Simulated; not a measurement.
# Density of states of Ti₃Sn

Ti₃Sn in the hexagonal space group P6₃/mmc, with a = 5.912 Å and c = 4.756 Å. Calculated with the r²SCAN functional (a plane-wave cutoff of 500 eV and 6 × 6 × 8 k-points); the density of states was taken on 12 × 12 × 10 k-points. Zero is the Fermi level.

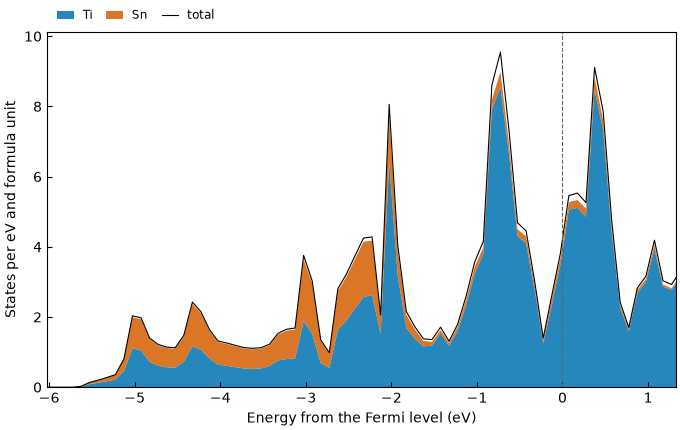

At the Fermi level lie 4.2 states per eV and formula unit, nearly all Ti 3d (90 %). In the bands from −5.4 to 0 eV the Ti 3d states hold 2.9 electrons per atom, on average at −1.4 eV. The highest peak of filled states in the plot, at about −0.7 eV, is mostly Ti 3d (87 %).

Spin–orbit coupling is left out; with Sn it would split and shift some states.

The run (SCF, states at listed k-points, bands and DOS, r2SCAN, Ti3Sn, 8 atoms, k-mesh 6×6×8, cutoff 500 eV, dense mesh 12×12×10) took 39 s on 4 threads of Arm Neoverse V2, shared host.
